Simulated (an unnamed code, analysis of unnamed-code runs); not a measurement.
# The vacancy V_S (site 2) in Li9S3N (Pm-3m) at charge 0

Aim: the structure, spin and electronic states of V_S (site 2) in Li9S3N (Pm-3m) with charge 0. The model is a cell of 208 host atoms with 1 S taken out.

Calculated with the unnamed code; plane-wave PAW DFT, PBEsol; relaxation and single points of a defect supercell.

## Step 1: Starting point

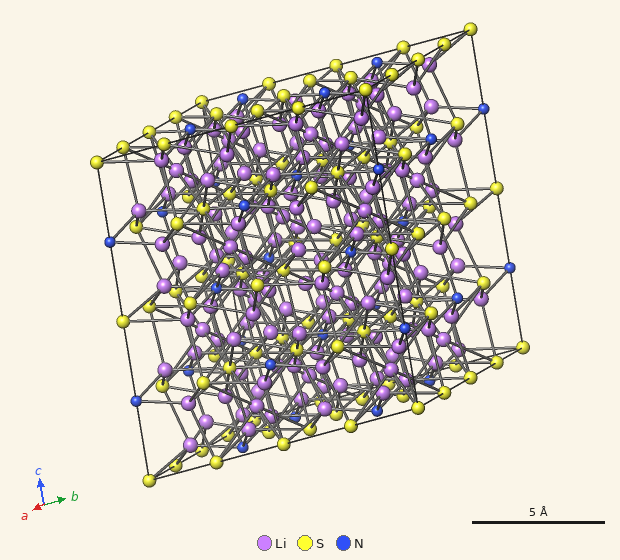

The cell as given, slightly off an axis (lithium purple, sulfur yellow, nitrogen blue). Some periodic images of atoms are drawn too.

The cell holds 207 atoms: 144 Li, 47 S and 16 N. Cell: a = 15.428 Å, b = 15.428 Å, c = 15.428 Å, α = 60.0°, β = 60.0°, γ = 60.0°. It derives from Li9S3N (space group Pm-3m). Nearest the centre at fractional (0.250, 0.750, 0.500): Li90 at 2.48 Å, Li69 at 2.48 Å, Li94 at 2.48 Å, Li60 at 2.48 Å, Li61 at 2.48 Å, Li79 at 2.48 Å, Li83 at 2.48 Å, Li56 at 2.48 Å.

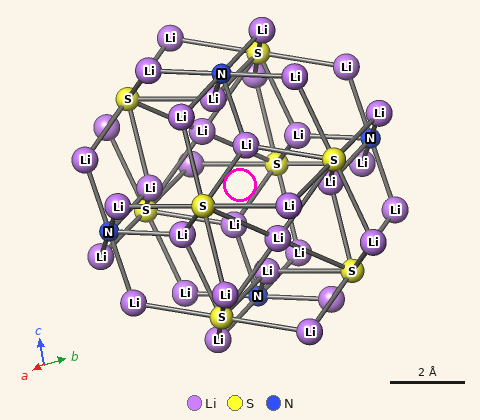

The atoms within 5 Å of the centre. A ring marks the centre wherever it is empty.

Screening for the image-charge correction: ε∞ = 4.54, ε0 = 11.18, from a response run on this crystal (DFPT, PBEsol) at that run's own cell.

The cell's shortest repeat is 15.4 Å.

## Step 2: Relaxing the atoms, PBEsol

Each atom starts 0.03 Å or so off its site in a random direction: a symmetric start keeps its symmetry, and would miss off-centre moves and Jahn–Teller distortions. Forces are taken at the zone centre alone.

Input file q0.relax_smeared/input.yaml:

```yaml
crystal:
  lattice:
    - [0.0, 5.45472802, 5.45472802]
    - [5.45472802, 0.0, 5.45472802]
    - [5.45472802, 5.45472802, 0.0]
  atoms:
    - { symbol: Li, position: [0.10848137, 0.6745559, 0.10848137] }
    - { symbol: Li, position: [0.60848137, 0.1745559, 0.60848137] }
    - { symbol: Li, position: [0.10848137, 0.10848137, 0.10848137] }
    - { symbol: Li, position: [0.60848137, 0.60848137, 0.60848137] }
    - { symbol: Li, position: [0.39151863, 0.39151863, 0.39151863] }
    - { symbol: Li, position: [0.89151863, 0.89151863, 0.89151863] }
    - { symbol: Li, position: [0.39151863, 0.8254441, 0.39151863] }
    - { symbol: Li, position: [0.89151863, 0.3254441, 0.89151863] }
    - { symbol: Li, position: [0.3254441, 0.89151863, 0.89151863] }
    - { symbol: Li, position: [0.8254441, 0.39151863, 0.39151863] }
    - { symbol: Li, position: [0.10848137, 0.10848137, 0.6745559] }
    - { symbol: Li, position: [0.60848137, 0.60848137, 0.1745559] }
    - { symbol: Li, position: [0.25, 0.25, 0.25] }
    - { symbol: Li, position: [0.75, 0.75, 0.75] }
    - { symbol: Li, position: [0.1745559, 0.60848137, 0.60848137] }
    - { symbol: Li, position: [0.6745559, 0.10848137, 0.10848137] }
    - { symbol: Li, position: [0.39151863, 0.39151863, 0.8254441] }
    - { symbol: Li, position: [0.89151863, 0.89151863, 0.3254441] }
    - { symbol: S, position: [0.0, 0.0, 0.5] }
    - { symbol: S, position: [0.5, 0.5, 0.0] }
    - { symbol: S, position: [0.0, 0.5, 0.5] }
    - { symbol: S, position: [0.5, 0.0, 0.0] }
    - { symbol: S, position: [0.0, 0.5, 0.0] }
    - { symbol: S, position: [0.5, 0.0, 0.5] }
    - { symbol: "N", position: [0.0, 0.0, 0.0] }
    - { symbol: "N", position: [0.5, 0.5, 0.5] }
  supercell: [2, 2, 2]
  defects: [{ vacancy: 97 }]
basis:
  ecutwfc: 420
  xc_grid: 2
hamiltonian:
  xc: pbesol
kpoints:
  mp_grid: { grid: [1, 1, 1] }
scf:
  occupations: { method: fermi_dirac, width: 0.01 }
  max_iter: 60
output:
  forces: true
  charged_corrections: { epsilon: 4.54, static_epsilon: 11.18 }
relax:
  f_tol: 0.01
  max_steps: 80
  random_displacement: { amplitude: 0.03, seed: 8 }
checkpoint:
  write: "../q0.relax_smeared.run"
  compress: false
  write_wavefunctions: true
  write_every: 100000
```

Launch:

```sh
$ dft run input.yaml --threads 4 --pin off --max-ram 15073MiB --backend cpu --events-out ev --progress --plain --runs-dir out
```

Numbers of over 12 decimals in the logs are rounded to 6 here.

Output:

```text
[... repeated set-up lines and file paths are left out, and long positions are rounded to six places ...]
Engine: dft, aarch64-unknown-linux-gnu
Pseudopotentials: kind: paw
Pseudopotential: Li, paw, valence charge 3, recommended cutoff 420 eV (normal), Li.paw
Pseudopotential: S, paw, valence charge 6, recommended cutoff 420 eV (normal), S.paw
Pseudopotential: N, paw, valence charge 5, recommended cutoff 420 eV (normal), N.paw
Functional definition: PBEsol
  exchange = pbesol_x
  correlation = pbesol_c
Crystal: 207 atoms, lattice volume = 2596.805 Å³
Basis set: ecut = 420 eV, 50701 PW (Γ), exchange–correlation on 216×216×216 points (8 copies of the dense FFT grid, shifted against one another)
Bands: 604, of which v1, the nominal top of the filled ones, is band 397 counted from 1 (396 counted from 0)
Symmetry: 1 space group operations
k-points: 1
Non-local potential: Li, projectors of the file, l = 0: 3, l = 1: 2, l = 2: 1
Non-local potential: S, projectors of the file, l = 0: 2, l = 1: 2, l = 2: 2
Non-local potential: N, projectors of the file, l = 0: 2, l = 1: 2, l = 2: 1
PAW form: soft (Blöchl's): semilocal exchange-correlation on the pseudo side does not see the compensation charge
PAW frozen core: S, regenerated for the run's functional, and the local potential with it (the file was generated under x = pbe(κ = 0.804, μ = 0.219515), c = pbe(β = 0.066725))
PAW frozen core: N, regenerated for the run's functional, and the local potential with it (the file was generated under x = pbe(κ = 0.804, μ = 0.219515), c = pbe(β = 0.066725))
PAW one-centre angular grid: Li, 110 points (default); XC on 64 Gauss nodes
PAW one-centre angular grid: S, 110 points (default); XC on 64 Gauss nodes
PAW one-centre angular grid: N, 110 points (default); XC on 64 Gauss nodes
Initial density: superposition of atomic densities (neutral atoms: chi_scale 0, normalization atom), corrected by the library's trained network
Initial wavefunctions: pseudopotential atomic-orbital guess
Functional: x = pbesol(κ = 0.804, μ = 0.123457), c = pbesol(β = 0.046)
SCF iter   1: F=—  HF=-77093.813635 eV  |F-HF|=—  |Δ(HF+E_count)|=         —  Δρ=5.48e-3  dr2=1.11e0  ethr=1.77e-3  ⟨swp⟩=6.0  Hψ=2592  notcnv=0  defer=165
preconditioner: auto → Resta (q_TF=auto, 2.239 Å⁻¹)  ε∞=3.5  [insulator: Δε(μ)=1.479 eV  Ē_g=10.364 eV  σ=0.010 eV  W_gap=1.00  n_scr=530 (ndim 8)  ℏωp=16.4 eV  f_vac=0.000  D(μ)=0.00/eV (n_scr^D=0)  ε∞_Penn≈3.5]
SCF iter   2: F=—  HF=-77093.438369 eV  |F-HF|=—  |Δ(HF+E_count)|=   3.75e-1  Δρ=2.17e-3  dr2=2.15e-1  ethr=1.40e-4  ⟨swp⟩=2.0  Hψ=747  notcnv=0  defer=201
SCF iter   3: F=—  HF=-77093.372952 eV  |F-HF|=—  |Δ(HF+E_count)|=   6.54e-2  Δρ=4.14e-4  dr2=9.69e-3  ethr=2.71e-5  ⟨swp⟩=3.0  Hψ=663  notcnv=0  defer=201
SCF iter   4: F=—  HF=-77093.370412 eV  |F-HF|=—  |Δ(HF+E_count)|=   2.54e-3  Δρ=8.46e-5  dr2=5.44e-4  ethr=1.22e-6  ⟨swp⟩=2.0  Hψ=599  notcnv=0  defer=201
SCF iter   5: F=—  HF=-77093.370616 eV  |F-HF|=—  |Δ(HF+E_count)|=   2.04e-4  Δρ=2.26e-5  dr2=2.66e-5  ethr=6.85e-8  ⟨swp⟩=2.0  Hψ=794  notcnv=0  defer=201
SCF iter   6: F=-77093.370612 eV  HF=-77093.370613 eV  |F-HF|=1.46e-6  |Δ(HF+E_count)|=   2.72e-6  Δρ=6.64e-6  dr2=2.26e-6  ethr=3.15e-10  ⟨swp⟩=4.0  Hψ=1495  notcnv=0
SCF 1 converged in 6 iterations: F = -77093.370612 eV  dr2 = 2.26e-6
  greatest PAW one-centre occupation: 1.000 electrons in one spin orbital (limit 2), on the Li atom at site 163 (counted from 0), in its partial waves of l = 0
relax step   1: F+E_penalty+E_count = -77093.37061172 eV  Δ(F+E_penalty+E_count) = +0.000e0 eV  max|allowed force component| = 2.809e-1 eV/Å  Δτ_max = 0.0000 Å  (6 SCF iters, dr2 threshold 2.50e-6 eV, accepted)
[... the SCF cycles and remarks between the steps are left out from here to the last step ...]
relax step   2: F+E_penalty+E_count = -77093.71845066 eV  Δ(F+E_penalty+E_count) = -3.478e-1 eV  max|allowed force component| = 1.785e-1 eV/Å  Δτ_max = 0.0927 Å  (6 SCF iters, dr2 threshold 4.93e-6 eV, accepted)
relax step   3: F+E_penalty+E_count = -77093.80908911 eV  Δ(F+E_penalty+E_count) = -9.064e-2 eV  max|allowed force component| = 8.460e-3 eV/Å  Δτ_max = 0.0640 Å  (6 SCF iters, dr2 threshold 1.99e-6 eV, accepted)
iter 1 solved again at ethr=1.48e-11 eV; its pass at ethr=3.10e-3 eV (dr2=1.18e-7 eV) is discarded
SCF iter   1: F=—  HF=-77093.808694 eV  |F-HF|=—  |Δ(HF+E_count)|=         —  Δρ=1.89e-6  dr2=1.19e-7  ethr=1.48e-11  ⟨swp⟩=1.0  Hψ=1673  notcnv=0  defer=200
SCF iter   2: F=—  HF=-77093.809089 eV  |F-HF|=—  |Δ(HF+E_count)|=   3.95e-4  Δρ=1.04e-6  dr2=3.74e-8  ethr=1.26e-11  ⟨swp⟩=2.0  Hψ=1550  notcnv=0
iter 3 did not close the SCF: its close was put off for the readings that it lacked (scf_convergence_deferred on its scf_iter line)
SCF iter   3: F=-77093.809089 eV  HF=-77093.809089 eV  |F-HF|=3.78e-10  |Δ(HF+E_count)|=   2.49e-9  Δρ=5.63e-7  dr2=1.24e-8  ethr=4.71e-12  ⟨swp⟩=3.0  Hψ=657  notcnv=0  defer=200
iter 4 did not close the SCF: its close was put off for the readings that it lacked (scf_convergence_deferred on its scf_iter line)
SCF iter   4: F=-77093.809089 eV  HF=-77093.809089 eV  |F-HF|=2.91e-10  |Δ(HF+E_count)|=   2.68e-9  Δρ=1.32e-7  dr2=6.86e-10  ethr=1.56e-12  ⟨swp⟩=2.0  Hψ=655  notcnv=0  defer=200
iter 5 did not close the SCF: its close was put off for the readings that it lacked (scf_convergence_deferred on its scf_iter line)
SCF iter   5: F=-77093.809089 eV  HF=-77093.809089 eV  |F-HF|=4.37e-11  |Δ(HF+E_count)|=  7.28e-11  Δρ=8.46e-8  dr2=1.68e-10  ethr=1.00e-12  ⟨swp⟩=1.0  Hψ=404  notcnv=0  defer=200
iter 6 did not close the SCF: its close was put off for the readings that it lacked (scf_convergence_deferred on its scf_iter line)
SCF iter   6: F=-77093.809089 eV  HF=-77093.809089 eV  |F-HF|=0.00e0  |Δ(HF+E_count)|=  2.91e-11  Δρ=2.97e-8  dr2=2.33e-11  ethr=1.00e-12  ⟨swp⟩=1.0  Hψ=404  notcnv=0  defer=200
SCF iter   7: F=-77093.809089 eV  HF=-77093.809089 eV  |F-HF|=0.00e0  |Δ(HF+E_count)|=  1.46e-11  Δρ=9.50e-9  dr2=2.72e-12  ethr=1.00e-12  ⟨swp⟩=1.0  Hψ=1012  notcnv=0
SCF 4 converged in 7 iterations: F = -77093.809089 eV  dr2 = 2.72e-12
relax step   4: F+E_penalty+E_count = -77093.80908913 eV  Δ(F+E_penalty+E_count) = -2.494e-8 eV  max|allowed force component| = 8.461e-3 eV/Å  Δτ_max = 0.0000 Å  (7 SCF iters, accepted)
NSCF: frozen V_eff on 1 k-points
the band table was solved once a step of the walk had ended and its energy, with any forces and stress, was formed, with the checks that follow a solve (2502 applications of the Hamiltonian). They found nothing against the state; [...]
SCF converged after 7 iterations
Free energy (F): -77093.809089 eV
Harris-Foulkes:  -77093.809089 eV  (|F-HF|=0.00e0)
Internal energy: -77093.809089 eV  (E = F + TS)
E sigma→0 (E₀):  -77093.809089 eV
Fermi energy:    5.390471 eV
--- Per-component energies (eV) ---
  E_band       = -11934.842750
  E_kinetic    = 10401.523629
  E_local      = -25707.721520  (includes V_loc(G=0)·N_el)
  E_nonlocal   = -2699.850317
  E_hartree    = 7868.593357
  E_xc         = -7103.643533
  E_vxc        = -7446.317014  (∫ρ·V_xc dr)
  E_paw        = -32237.332849  (= ΣΔE_a)
  E_vpaw       = -2219.668412  (= ΣTr[D̂ρ^β])
  E_aug_tail   = 0.004126  (compensation charges beyond the density's cutoff)
  E_ewald      = -27618.743181
  E_core_change = 3.361198  (= ΣΔE_core)
  E_smearing   = -0.000000  (= −TS)
  E_closure    = 0.000000  (closes the sum)
  Σ components = -77093.809089   (vs F -77093.809089, Δ=0.00e0)
--- Forces (eV/Å), atoms counted from 1 ---
  atom   1  Li    -0.00304897    -0.00016008    -0.00121739
  atom   2  Li     0.00035870    -0.00113540     0.00117573
  [... 53 atoms left out ...]
  atom  56  Li    -0.00168510    -0.00651407    -0.00044948
  [... 3 atoms left out ...]
  atom  60  Li    -0.00309610     0.00644072    -0.00063604
  atom  61  Li     0.00080229    -0.00462746     0.00123611
  [... 4 atoms left out ...]
  atom  66  Li    -0.00138867    -0.00098805    -0.00015588
  [... 2 atoms left out ...]
  atom  69  Li    -0.00394640    -0.00504577    -0.00118820
  [... 9 atoms left out ...]
  atom  79  Li     0.00442811    -0.00000684     0.00036466
  [... 3 atoms left out ...]
  atom  83  Li     0.00467025     0.00184916     0.00233793
  [... 6 atoms left out ...]
  atom  90  Li     0.00364559    -0.00046044    -0.00253126
  atom  91  Li     0.00090235     0.00078756    -0.00598552
  [... 2 atoms left out ...]
  atom  94  Li    -0.00511457     0.00436880    -0.00272154
  [... 113 atoms left out ...]
  max |Σ_I F_I| component: 2.80e-7 eV/Å
--- Band table (eV) ---
  k-point 0: bands = ["-41.6503", "-41.6493", "-41.6393", "-41.6377", [... 596 left out ...] "11.3073", "11.5292", "11.5513", "11.5522"]
--- Relaxed structure (4 steps of the walk, 4 accepted, 0 SCFs on fresh bases) ---
  F+E_penalty+E_count = -77093.80908913 eV   max|allowed force component| = 8.461e-3 eV/Å
  atoms:
    - { symbol: Li, position: [0.054448, 0.337139, 0.054274] }
    - { symbol: Li, position: [0.303997, 0.088580, 0.303653] }
    [... 53 atoms left out ...]
    - { symbol: Li, position: [0.305169, 0.804897, 0.304986] }
    [... 3 atoms left out ...]
    - { symbol: Li, position: [0.445318, 0.665112, 0.444606] }
    - { symbol: Li, position: [0.165147, 0.944939, 0.445061] }
    [... 4 atoms left out ...]
    - { symbol: Li, position: [0.380855, 0.880898, 0.369161] }
    [... 2 atoms left out ...]
    - { symbol: Li, position: [0.194982, 0.694836, 0.414778] }
    [... 9 atoms left out ...]
    - { symbol: Li, position: [0.054774, 0.835036, 0.554820] }
    [... 3 atoms left out ...]
    - { symbol: Li, position: [0.195135, 0.694975, 0.694847] }
    [... 6 atoms left out ...]
    - { symbol: Li, position: [0.305495, 0.805049, 0.584950] }
    - { symbol: Li, position: [0.119469, 0.619353, 0.630395] }
    [... 2 atoms left out ...]
    - { symbol: Li, position: [0.335093, 0.555087, 0.554826] }
    [... 113 atoms left out ...]
```

Run time: 3.3 min. Hardware: 4 threads of Arm Neoverse V1, shared host; peak memory 4.5 GiB; 13 min of CPU time.

Relaxation path:

```csv
step,energy less that of the first step (eV),largest force component (eV/Å)
1,0.0000,0.2809
2,-0.3478,0.1785
3,-0.4385,0.0085
4,-0.4385,0.0085
```

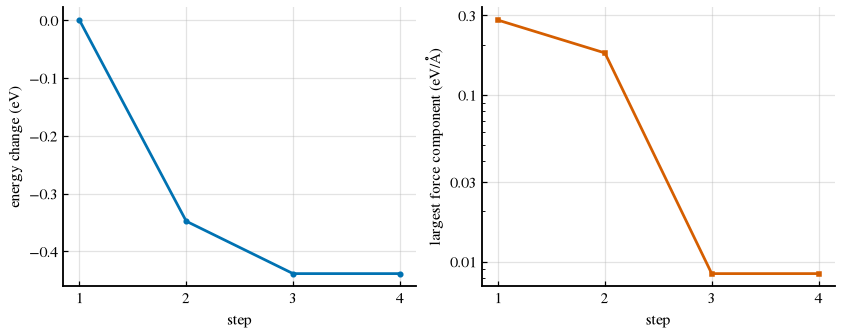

Energy and largest force along the relaxation.

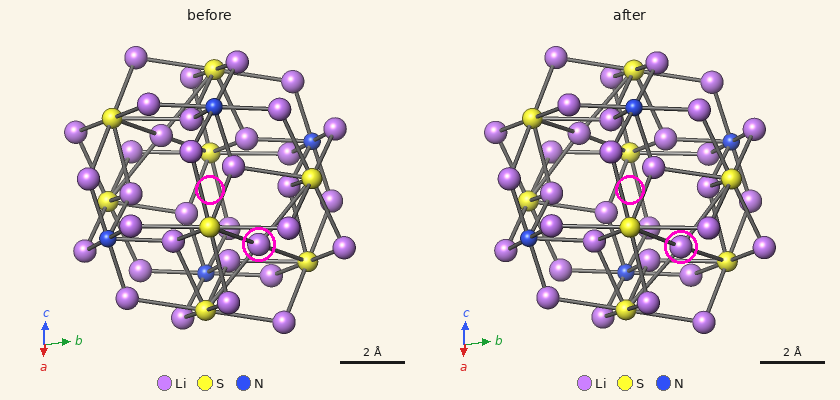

Before and after: the atoms that start within 5 Å of the centre. Li66, which moves most, is ringed if it is among them. A ring with no atom in it marks the empty centre.

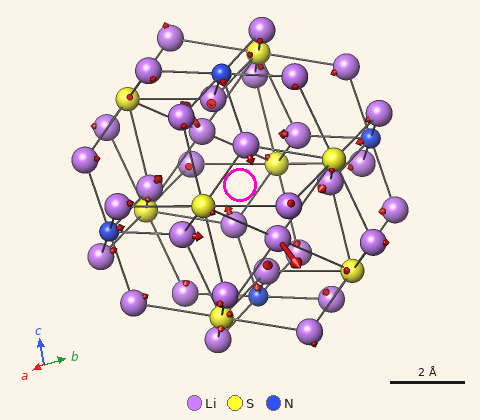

Displacements in the relaxation from the typed sites near the centre, exaggerated, the mean shift taken out; the longest in the cell stands for 0.13 Å. A ring marks the centre wherever it is empty.

The atoms that moved most (Å, from the sites as typed, ahead of the random displacement, the mean shift of all atoms taken out):

```csv
atom,dx,dy,dz,length
Li66,0.003,0.001,0.127,0.127
Li91,0.000,-0.001,-0.123,0.123
Li60,0.016,-0.017,0.020,0.031
Li56,0.018,0.019,0.016,0.030
Li94,0.018,-0.017,-0.016,0.029
Li61,-0.014,0.019,0.016,0.029
Li69,0.015,0.014,-0.020,0.029
Li79,-0.016,0.013,-0.020,0.028
```

The largest force component ends at 0.0085 eV/Å, within the tolerance of 0.01 eV/Å. The energy fell by 0.44 eV, counted from the randomly displaced start.

Neighbours of the ideal centre at the end:

```csv
atom,distance (Å)
Li83,2.469
Li61,2.470
Li94,2.470
Li56,2.471
Li79,2.474
Li60,2.475
Li69,2.476
Li90,2.477
```

(Part 1 of 2 ends here.)

[Logs are printed without paths, hosts, clocks, repeated set-up lines and the standing remarks that a program may print on its own settings, such as how far it seeks lower states.]

[Hosts, paths, dates, database ids (printed as entryN), source tags and the programs' standing remarks are cut or masked in the printed files.]

[A defect's name tells the site on which it was built; relaxed atoms can leave that site.]

[For some hosts the program warned that the k-mesh of the response run may be too coarse for force constants and the static dielectric constant; such warnings are not shown here.]
